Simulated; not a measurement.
# GeHO (quartet): wave-function methods side by side at distance Ge1–O2 = 2.511 Å, cc-pVTZ

How much of the correlation energy of GeHO (quartet) does each wave-function method recover here?

The runs use an electronic-structure code, Gaussian basis; cc-pVTZ, core rule «outside noble gas», up to 15 orbitals frozen.

The runs, in order: UHF; CCSD(T) on ROHF; CCSD(T) on UHF; BCCD(T) on ROHF; CISD; CCSDT(Q) on ROHF; CCSDT(Q) on UHF; CASSCF and MRCISD+Q, 5 electrons in 5 orbitals; CASSCF and NEVPT2, 5 electrons in 5 orbitals; CASSCF and MRCISD+Q, 11 electrons in 9 orbitals; CASSCF and NEVPT2, 11 electrons in 9 orbitals.

4 further runs of the same task are left out: 4 for a known fault of the program.

## Step 1: The system

The geometry derives from a PBE0/def2-TZVP stationary point (not a proven minimum). One bond is set to the value named and the two fragments are kept rigid. No spin-orbit coupling is included. The filled d shell of Ge may be among the frozen orbitals whatever the setting's name suggests; the logs give the count.

3 atoms, charge 0, spin multiplicity 4.

Atoms are counted from 1 here; the program's logs count them from 0.

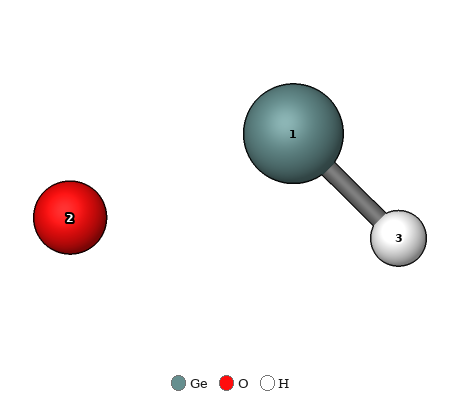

The structure; germanium teal, oxygen red, hydrogen white; atoms are numbered from 1 in the order of the file.

Geometry (Å):

```
Ge    0.0000   -0.0453    0.4388
O     0.0000    0.1221   -2.0666
H     0.0000    1.3297    1.1811
```

In the tables R marks a restricted open-shell determinant and U an unrestricted one; 'valence' is the active space of 11 electrons in 9 orbitals; 'pair' is the active space of 5 electrons in 5 orbitals; energies count from the table's Hartree-Fock row.

## Step 2: UHF

in.yaml reads:

```yaml
crystal:
  periodic: [false, false, false]
  atoms:
    - {symbol: Ge, position_ang: [0.000000, -0.045347, 0.438796]}
    - {symbol: O, position_ang: [0.000000, 0.122112, -2.066614]}
    - {symbol: H, position_ang: [0.000000, 1.329735, 1.181060]}
basis:
  gaussian: {orbitals: cc-pVTZ}
magnetization: {spin_polarized: true, initial_magnetization: 3}
hamiltonian: {xc: hf}
output: {orbitals: {seedname: orbitals}}
```

Launch:

```bash
dft run in.yaml --threads 1 --pin off --events-out ev --progress --plain --max-ram 5632MiB --backend cpu
```

What it wrote:

```text
Functional definition: HF
  name "HF"
  cite "Fock, Z. Phys. 61, 126 (1930) doi:10.1007/BF01340294"
  parent pbe
  exchange = exact_x
  correlation = 0
743 factors; their error is unknown
mean field evaluation 1: about -58521.2375 eV, gradient 1.4e1 eV
mean field evaluation 2: about -58522.4888 eV, gradient 1.1e1 eV
mean field evaluation 4: about -58523.4621 eV, gradient 2.6e0 eV
mean field evaluation 8: about -58523.8198 eV, gradient 1.6e-1 eV
mean field evaluation 16: about -58524.6840 eV, gradient 2.4e-1 eV
mean field evaluation 32: about -58524.6497 eV, gradient 2.9e-1 eV
mean field evaluation 64: about -58524.6276 eV, gradient 1.4e-1 eV
mean field evaluation 96: about -58524.2449 eV, gradient 7.5e-1 eV
mean field evaluation 128: about -58523.9071 eV, gradient 6.4e-1 eV
mean field evaluation 160: about -58523.6615 eV, gradient 7.1e-2 eV
mean field evaluation 192: about -58524.6356 eV, gradient 2.9e0 eV
mean field evaluation 224: about -58523.5005 eV, gradient 2.9e0 eV
mean field evaluation 256: about -58524.2426 eV, gradient 1.4e0 eV
mean field evaluation 288: about -58524.6871 eV, gradient 1.9e-3 eV
mean field evaluation 320: about -58523.0492 eV, gradient 7.6e-2 eV
mean field -58524.68707054 eV, -2150.7425803846 hartree, gradient 7.4e-6 eV, S^2 3.875176; 8 other end points of the search recorded, 0 dependent functions left out
reference -58524.68707054 eV, -2150.7425803846 hartree; 22, 19 occupied and 65, 68 virtual orbitals, 743 factors
Total energy: -58524.68707054 eV, -2150.7425803846 hartree
```

Run time: 12 s. Hardware: 1 thread of AMD EPYC 7R13, shared host; peak memory 0.27 GiB.

From the report: ⟨S²⟩ of the determinant 3.875 (pure quartet: 3.75).

## Step 3: CCSD(T) on ROHF

Changes to in.yaml since step 2:

```diff
@@ -8,4 +8,3 @@
   gaussian: {orbitals: cc-pVTZ}
-magnetization: {spin_polarized: true, initial_magnetization: 3}
-hamiltonian: {xc: hf}
-output: {orbitals: {seedname: orbitals}}
+magnetization: {spin_polarized: false, initial_magnetization: 3}
+correlation: {method: ccsd_t, electrons: outside_noble_gas}
```

The command is unchanged.

What it wrote (excerpt; [...] marks lines left out):

```text
Functional definition: HF
  name "HF"
  cite "Fock, Z. Phys. 61, 126 (1930) doi:10.1007/BF01340294"
  parent pbe
[...]
542 factors; integrals over basis functions are off by at most 8.1e-4 eV
[...]
mean field -58524.33908554 eV, -2150.7297921717 hartree, gradient 1.7e-6 eV, S^2 3.750000; 21 other end points of the search recorded, 0 dependent functions left out
[...]
determinant -58524.33908554 eV, -2150.7297921717 hartree, with singles and doubles -58531.92210346 eV, -2151.0084629405 hartree
determinant -58524.18081031 eV, -2150.7239756645 hartree, with singles and doubles -58531.87334835 eV, -2151.0066712230 hartree
determinant -58524.03822757 eV, -2150.7187358454 hartree, with singles and doubles -58531.52638560 eV, -2150.9939205774 hartree
determinant -58523.61517180 eV, -2150.7031888324 hartree, with singles and doubles -58531.17746573 eV, -2150.9810980084 hartree
[...]
determinant -58524.33908554 eV, -2150.7297921717 hartree, with singles and doubles -58531.93132942 eV, -2151.0088019881 hartree
determinant -58524.18081031 eV, -2150.7239756645 hartree, with singles and doubles -58531.86073125 eV, -2151.0062075532 hartree
determinant -58524.03822757 eV, -2150.7187358454 hartree, with singles and doubles -58531.41973191 eV, -2150.9900011264 hartree
[...]
15 core orbitals not correlated: weight in the atoms' cores, before any rotation towards them, 1.000 or more for the frozen orbitals, at most 0.000 for the correlated occupied ones
reference -58524.33908554 eV, -2150.7297921717 hartree; 7, 4 occupied and 65, 68 virtual orbitals, 542 factors
second order -6.27009842 eV of doubles, -0.19233243 eV of singles
cycle   1  -7.59224327 eV  change    6.1e-7 eV  update   4.2e-6
[...]
cycle   5  -7.59223537 eV  change    1.7e-6 eV  update   1.8e-6
perturbative correction -0.24472587 eV, -0.0089935098 hartree
Total energy: -58532.17604677 eV, -2151.0177951850 hartree
```

Wall time 68 s (1 thread of AMD EPYC 7R13, shared host); peak memory 0.38 GiB.

From the report: correlation -7.8370 eV; T1 0.094; largest double amplitude 0.07.

## Step 4: CCSD(T) on UHF

Changes to in.yaml since step 3:

```diff
@@ -8,3 +8,3 @@
   gaussian: {orbitals: cc-pVTZ}
-magnetization: {spin_polarized: false, initial_magnetization: 3}
+magnetization: {spin_polarized: true, initial_magnetization: 3}
 correlation: {method: ccsd_t, electrons: outside_noble_gas}
```

Launched as before.

What it wrote (excerpt; [...] marks lines left out):

```text
Functional definition: HF
  name "HF"
  cite "Fock, Z. Phys. 61, 126 (1930) doi:10.1007/BF01340294"
  parent pbe
[...]
542 factors; integrals over basis functions are off by at most 8.1e-4 eV
[...]
mean field -58524.68772169 eV, -2150.7426043139 hartree, gradient 2.3e-6 eV, S^2 3.875176; 29 other end points of the search recorded, 0 dependent functions left out
determinant -58524.68772169 eV, -2150.7426043139 hartree, with singles and doubles -58531.98248584 eV, -2151.0106819520 hartree
determinant -58524.61587820 eV, -2150.7399641146 hartree, with singles and doubles -58531.90332209 eV, -2151.0077727378 hartree
determinant -58523.89398214 eV, -2150.7134349234 hartree, with singles and doubles -58531.18614520 eV, -2150.9814169731 hartree
determinant -58523.88024627 eV, -2150.7129301398 hartree, with singles and doubles -58531.17309212 eV, -2150.9809372814 hartree
[...]
determinant -58521.49719233 eV, -2150.6253545227 hartree, with singles and doubles -58529.72576860 eV, -2150.9277491231 hartree
determinant -58521.37097146 eV, -2150.6207159911 hartree, with singles and doubles -58528.33476394 eV, -2150.8766306446 hartree
determinant -58524.68772169 eV, -2150.7426043139 hartree, with singles and doubles -58531.96258044 eV, -2151.0099504420 hartree
determinant -58524.61587820 eV, -2150.7399641146 hartree, with singles and doubles -58531.88022089 eV, -2151.0069237845 hartree
15 core orbitals not correlated: weight in the atoms' cores, before any rotation towards them, 1.000 or more for the frozen orbitals, at most 0.000 for the correlated occupied ones
reference -58524.68772169 eV, -2150.7426043139 hartree; 7, 4 occupied and 65, 68 virtual orbitals, 542 factors
second order -6.15807516 eV of doubles, -0.00000000 eV of singles
cycle   1  -7.27485770 eV  change    1.1e-6 eV  update   5.0e-6
perturbative correction -0.23229915 eV, -0.0085368363 hartree
Total energy: -58532.19487853 eV, -2151.0184872395 hartree
```

Run time: 60 s. Hardware: 1 thread of AMD EPYC 7R13, shared host; peak memory 0.38 GiB.

From the report: ⟨S²⟩ of the determinant 3.875 (pure quartet: 3.75); correlation -7.5072 eV; T1 0.046; largest double amplitude 0.05.

## Step 5: BCCD(T) on ROHF

Changes to in.yaml since step 4:

```diff
@@ -8,3 +8,3 @@
   gaussian: {orbitals: cc-pVTZ}
-magnetization: {spin_polarized: true, initial_magnetization: 3}
-correlation: {method: ccsd_t, electrons: outside_noble_gas}
+magnetization: {spin_polarized: false, initial_magnetization: 3}
+correlation: {method: bccd_t, electrons: outside_noble_gas}
```

The command is unchanged.

What it wrote (excerpt; [...] marks lines left out):

```text
Functional definition: HF
  name "HF"
  cite "Fock, Z. Phys. 61, 126 (1930) doi:10.1007/BF01340294"
  parent pbe
[...]
542 factors; integrals over basis functions are off by at most 8.1e-4 eV
[...]
mean field -58524.33908554 eV, -2150.7297921717 hartree, gradient 1.7e-6 eV, S^2 3.750000; 21 other end points of the search recorded, 0 dependent functions left out
[...]
determinant -58524.33908554 eV, -2150.7297921717 hartree, with singles and doubles -58531.92210346 eV, -2151.0084629405 hartree
determinant -58524.18081031 eV, -2150.7239756645 hartree, with singles and doubles -58531.87334835 eV, -2151.0066712230 hartree
determinant -58524.03822757 eV, -2150.7187358454 hartree, with singles and doubles -58531.52638560 eV, -2150.9939205774 hartree
determinant -58523.61517180 eV, -2150.7031888324 hartree, with singles and doubles -58531.17746573 eV, -2150.9810980084 hartree
[...]
determinant -58524.33908554 eV, -2150.7297921717 hartree, with singles and doubles -58531.93132942 eV, -2151.0088019881 hartree
determinant -58524.18081031 eV, -2150.7239756645 hartree, with singles and doubles -58531.86073125 eV, -2151.0062075532 hartree
determinant -58524.03822757 eV, -2150.7187358454 hartree, with singles and doubles -58531.41973191 eV, -2150.9900011264 hartree
[...]
15 core orbitals not correlated: weight in the atoms' cores, before any rotation towards them, 1.000 or more for the frozen orbitals, at most 0.000 for the correlated occupied ones
reference -58524.33908554 eV, -2150.7297921717 hartree; 7, 4 occupied and 65, 68 virtual orbitals, 542 factors
second order -6.27009842 eV of doubles, -0.19233243 eV of singles
cycle   1  -7.62163382 eV  change   -2.9e-2 eV  update   6.3e-2
[...]
cycle  22  -7.58234460 eV  change    4.3e-7 eV  update   1.1e-5
perturbative correction -0.27503321 eV, -0.0101072841 hartree
Total energy: -58532.19646334 eV, -2151.0185454801 hartree
```

It took 70 s on 1 thread of AMD EPYC 7R13, shared host; peak memory 0.41 GiB.

From the report: correlation -7.8574 eV; largest double amplitude 0.06.

## Step 6: CISD

Changes to in.yaml since step 5:

```diff
@@ -9,2 +9,2 @@
 magnetization: {spin_polarized: false, initial_magnetization: 3}
-correlation: {method: bccd_t, electrons: outside_noble_gas}
+correlation: {active_space: {ras: {orbitals: [4, 3, 65], electrons: 11, max_holes: 2, max_particles: 2}, fixed_orbitals: true}}
```

The command is unchanged.

What it wrote (excerpt; [...] marks lines left out):

```text
Functional definition: HF
  name "HF"
  cite "Fock, Z. Phys. 61, 126 (1930) doi:10.1007/BF01340294"
  parent pbe
[...]
542 factors; integrals over basis functions are off by at most 8.1e-4 eV
[...]
mean field -58524.33908554 eV, -2150.7297921717 hartree, gradient 1.7e-6 eV, S^2 3.750000; 19 other end points of the search recorded, 0 dependent functions left out
reference -58524.33908554 eV, -2150.7297921717 hartree; 22, 19 occupied and 65, 68 virtual orbitals, 542 factors
state -58531.30902054 eV, -2150.9859325587 hartree
Total energy: -58531.30902054 eV, -2150.9859325587 hartree
```

Run time: 45 s. Hardware: 1 thread of AMD EPYC 7R13, shared host; peak memory 0.39 GiB.

From the report: 457,122 determinants.

## Step 7: CCSDT(Q) on ROHF

Changes to in.yaml since step 6:

```diff
@@ -9,2 +9,2 @@
 magnetization: {spin_polarized: false, initial_magnetization: 3}
-correlation: {active_space: {ras: {orbitals: [4, 3, 65], electrons: 11, max_holes: 2, max_particles: 2}, fixed_orbitals: true}}
+correlation: {method: ccsdt_q, electrons: outside_noble_gas}
```

Launch:

```bash
dft run in.yaml --threads 2 --pin off --events-out ev --progress --plain --max-ram 16896MiB --backend cuda --devices 0, --max-vram 18GiB
```

What it wrote (excerpt; [...] marks lines left out):

```text
Functional definition: HF
  name "HF"
  cite "Fock, Z. Phys. 61, 126 (1930) doi:10.1007/BF01340294"
  parent pbe
[...]
996 factors; integrals over basis functions are off by at most 1.9e-7 eV
[...]
mean field -58524.33914183 eV, -2150.7297942404 hartree, gradient 1.3e-6 eV, S^2 3.750000; 21 other end points of the search recorded, 0 dependent functions left out
[...]
determinant -58524.33914183 eV, -2150.7297942404 hartree, with singles and doubles -58531.92217346 eV, -2151.0084655128 hartree
determinant -58524.18087103 eV, -2150.7239778959 hartree, with singles and doubles -58531.87341914 eV, -2151.0066738246 hartree
determinant -58524.03828624 eV, -2150.7187380015 hartree, with singles and doubles -58531.52642720 eV, -2150.9939221061 hartree
determinant -58523.61522489 eV, -2150.7031907835 hartree, with singles and doubles -58531.17753398 eV, -2150.9811005168 hartree
[...]
determinant -58524.33914183 eV, -2150.7297942404 hartree, with singles and doubles -58531.93137855 eV, -2151.0088037936 hartree
determinant -58524.18087103 eV, -2150.7239778959 hartree, with singles and doubles -58531.86078262 eV, -2151.0062094412 hartree
determinant -58524.03828624 eV, -2150.7187380015 hartree, with singles and doubles -58531.41978449 eV, -2150.9900030589 hartree
[...]
15 core orbitals not correlated: weight in the atoms' cores, before any rotation towards them, 1.000 or more for the frozen orbitals, at most 0.000 for the correlated occupied ones
reference -58524.33914183 eV, -2150.7297942404 hartree; 7, 4 occupied and 65, 68 virtual orbitals, 996 factors
second order -6.27012212 eV of doubles, -0.19233070 eV of singles
cycle   1  -7.15648535 eV  change   -6.9e-1 eV  update   8.1e-2
[...]
cycle  50  -7.92132515 eV  change    5.4e-8 eV  update   2.9e-7
perturbative correction -0.02439693 eV, -0.0008965706 hartree
Total energy: -58532.28486390 eV, -2151.0217941408 hartree
```

It took 56 s on 1 × H100 (card shared with other runs) with 2 threads of AMD EPYC 7R13, shared host; peak host memory 0.9 GiB.

From the report: correlation -7.9457 eV; T1 0.115; largest double amplitude 0.11.

## Step 8: CCSDT(Q) on UHF

Changes to in.yaml since step 7:

```diff
@@ -8,3 +8,3 @@
   gaussian: {orbitals: cc-pVTZ}
-magnetization: {spin_polarized: false, initial_magnetization: 3}
+magnetization: {spin_polarized: true, initial_magnetization: 3}
 correlation: {method: ccsdt_q, electrons: outside_noble_gas}
```

Same command.

What it wrote (excerpt; [...] marks lines left out):

```text
Functional definition: HF
  name "HF"
  cite "Fock, Z. Phys. 61, 126 (1930) doi:10.1007/BF01340294"
  parent pbe
[...]
996 factors; integrals over basis functions are off by at most 1.9e-7 eV
[...]
mean field -58524.68777388 eV, -2150.7426062321 hartree, gradient 2.5e-6 eV, S^2 3.875174; 29 other end points of the search recorded, 0 dependent functions left out
determinant -58524.68777388 eV, -2150.7426062321 hartree, with singles and doubles -58531.98255007 eV, -2151.0106843125 hartree
determinant -58524.61593210 eV, -2150.7399660953 hartree, with singles and doubles -58531.90338881 eV, -2151.0077751896 hartree
determinant -58523.89403467 eV, -2150.7134368538 hartree, with singles and doubles -58531.18620983 eV, -2150.9814193485 hartree
determinant -58523.88029643 eV, -2150.7129319830 hartree, with singles and doubles -58531.17315621 eV, -2150.9809396367 hartree
[...]
determinant -58521.37103717 eV, -2150.6207184061 hartree, with singles and doubles -58528.33483707 eV, -2150.8766333322 hartree
determinant -58524.68777388 eV, -2150.7426062321 hartree, with singles and doubles -58531.96263052 eV, -2151.0099522824 hartree
determinant -58524.61593210 eV, -2150.7399660953 hartree, with singles and doubles -58531.88027206 eV, -2151.0069256648 hartree
15 core orbitals not correlated: weight in the atoms' cores, before any rotation towards them, 1.000 or more for the frozen orbitals, at most 0.000 for the correlated occupied ones
reference -58524.68777388 eV, -2150.7426062321 hartree; 7, 4 occupied and 65, 68 virtual orbitals, 996 factors
second order -6.15809632 eV of doubles, -0.00000000 eV of singles
cycle   1  -6.83700799 eV  change   -6.8e-1 eV  update   8.3e-2
[...]
cycle  43  -7.58520019 eV  change    1.0e-6 eV  update   7.9e-7
perturbative correction -0.02138581 eV, -0.0007859139 hartree
Total energy: -58532.29435988 eV, -2151.0221431116 hartree
```

It took 43 s on 1 × H100 (card shared with other runs) with 2 threads of AMD EPYC 7R13, shared host; peak host memory 0.89 GiB.

From the report: ⟨S²⟩ of the determinant 3.875 (pure quartet: 3.75); correlation -7.6066 eV; T1 0.058; largest double amplitude 0.09.

## Step 9: CASSCF and MRCISD+Q, 5 electrons in 5 orbitals

Changes to in.yaml since step 8:

```diff
@@ -8,3 +8,3 @@
   gaussian: {orbitals: cc-pVTZ}
-magnetization: {spin_polarized: true, initial_magnetization: 3}
-correlation: {method: ccsdt_q, electrons: outside_noble_gas}
+magnetization: {spin_polarized: false, initial_magnetization: 3}
+correlation: {method: fic_mrcisd_q, electrons: outside_noble_gas, active_space: {window: {electrons: 5, orbitals: 5}}}
```

Same command.

What it wrote (excerpt; [...] marks lines left out):

```text
Functional definition: HF
  name "HF"
  cite "Fock, Z. Phys. 61, 126 (1930) doi:10.1007/BF01340294"
  parent pbe
[...]
542 factors; integrals over basis functions are off by at most 8.1e-4 eV
[...]
mean field -58524.33908554 eV, -2150.7297921717 hartree, gradient 1.7e-6 eV, S^2 3.750000; 19 other end points of the search recorded, 0 dependent functions left out
reference -58524.33908554 eV, -2150.7297921717 hartree; 22, 19 occupied and 65, 68 virtual orbitals, 542 factors
state -58524.83230580 eV, -2150.7479176820 hartree
contracted CI cycle   1: correlation 0.00000000 eV, 0.0000000000 hartree, residual 3.00e1 eV
contracted CI cycle   2: correlation -6.48212829 eV, -0.2382138210 hartree, residual 3.54e0 eV
contracted CI cycle   3: correlation -6.63592077 eV, -0.2438655903 hartree, residual 1.04e0 eV
[...]
contracted CI cycle   7: correlation -6.56766473 eV, -0.2413572271 hartree, residual 5.15e-2 eV
contracted CI cycle   8: correlation -6.56770827 eV, -0.2413588272 hartree, residual 2.01e-2 eV
contracted CI cycle   9: correlation -6.56771489 eV, -0.2413590703 hartree, residual 9.13e-3 eV
contracted CI cycle  10: correlation -6.56771628 eV, -0.2413591216 hartree, residual 4.87e-3 eV
contracted CI cycle  11: correlation -6.56771667 eV, -0.2413591357 hartree, residual 2.80e-3 eV
contracted CI cycle  12: correlation -6.56771681 eV, -0.2413591408 hartree, residual 1.72e-3 eV
contracted CI cycle  13: correlation -6.56771685 eV, -0.2413591427 hartree, residual 9.01e-4 eV
state -58524.75247377 eV, -2150.7449839091 hartree; corrected -58531.91233897 eV, -2151.0081041021 hartree
state -58524.83230580 eV, -2150.7479176820 hartree; corrected -58532.06495913 eV, -2151.0137127893 hartree
the orbitals are reached from a further start. From the first start the search ends at -58524.75247004 eV, -2150.7449837719 hartree
Total energy: -58532.06495913 eV, -2151.0137127893 hartree
```

Wall time 9.5 s (1 × H100 (card shared with other runs) with 2 threads of AMD EPYC 7R13, shared host); peak host memory 0.83 GiB.

From the report: 13 determinants; active occupations 1.91, 1.00, 1.00, 1.00, 0.09.

## Step 10: CASSCF and NEVPT2, 5 electrons in 5 orbitals

Changes to in.yaml since step 9:

```diff
@@ -9,2 +9,2 @@
 magnetization: {spin_polarized: false, initial_magnetization: 3}
-correlation: {method: fic_mrcisd_q, electrons: outside_noble_gas, active_space: {window: {electrons: 5, orbitals: 5}}}
+correlation: {method: sc_nevpt2, electrons: outside_noble_gas, active_space: {window: {electrons: 5, orbitals: 5}}}
```

The command is unchanged.

What it wrote (excerpt; [...] marks lines left out):

```text
Functional definition: HF
  name "HF"
  cite "Fock, Z. Phys. 61, 126 (1930) doi:10.1007/BF01340294"
  parent pbe
[...]
542 factors; integrals over basis functions are off by at most 8.1e-4 eV
[...]
mean field -58524.33908554 eV, -2150.7297921717 hartree, gradient 1.7e-6 eV, S^2 3.750000; 19 other end points of the search recorded, 0 dependent functions left out
reference -58524.33908554 eV, -2150.7297921717 hartree; 22, 19 occupied and 65, 68 virtual orbitals, 542 factors
state -58524.83230580 eV, -2150.7479176820 hartree
state -58524.83230580 eV, -2150.7479176820 hartree; corrected -58531.06993349 eV, -2150.9771462717 hartree
state -58524.75247377 eV, -2150.7449839091 hartree
state -58524.75247377 eV, -2150.7449839091 hartree; corrected -58530.80618274 eV, -2150.9674536102 hartree
state -58524.83230580 eV, -2150.7479176820 hartree; corrected -58531.06993349 eV, -2150.9771462717 hartree
the orbitals are reached from a further start. From the first start the search ends at -58524.75247004 eV, -2150.7449837719 hartree
Total energy: -58531.06993349 eV, -2150.9771462717 hartree
```

It took 5.5 s on 1 × H100 (card shared with other runs) with 2 threads of AMD EPYC 7R13, shared host; peak host memory 0.8 GiB.

From the report: 13 determinants; active occupations 1.91, 1.00, 1.00, 1.00, 0.09.

(Continued in part 2 of 2.)
